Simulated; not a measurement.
# How the field shapes the ²⁷Al line of AlN

AlN (space group P6₃mc, No. 186). The field gradients at the nuclei come from a PBE calculation by the program. ²⁷Al has spin 5/2. Drawn is its central transition under fast spinning, to second order in the quadrupolar coupling, with 0.25 ppm of broadening; dotted lines mark the isotropic shift.

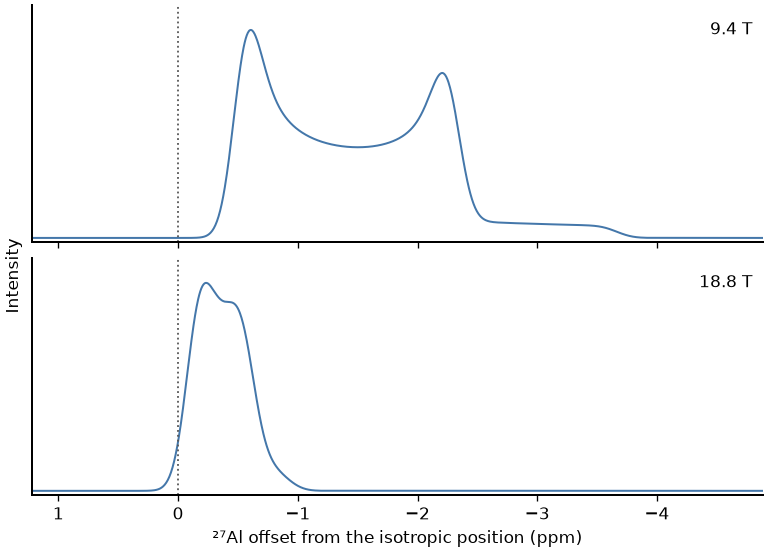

| site | neighbours | atoms in the computed cell | C_Q (MHz) | η |
| --- | --- | --- | --- | --- |
| Al | four N at 1.89 to 1.90 Å | 2 | 1.63 | 0.00 |

One site gives one such line: its steps and horns come from crystallites in all orientations, not from several sites. The second-order effect pulls the line to the right of its isotropic position, the centre of gravity of Al by 1.5 ppm at 9.4 T and by 0.4 ppm at 18.8 T. In ppm it falls with the square of the field, so the width shrinks by the same factor, 4.0.

Run time: 0.41 s on 4 threads of Arm Neoverse V2, shared host (SCF and fields at the nuclei, PBE, AlN, 4 atoms, k-mesh 8×8×4, cutoff 420 eV).
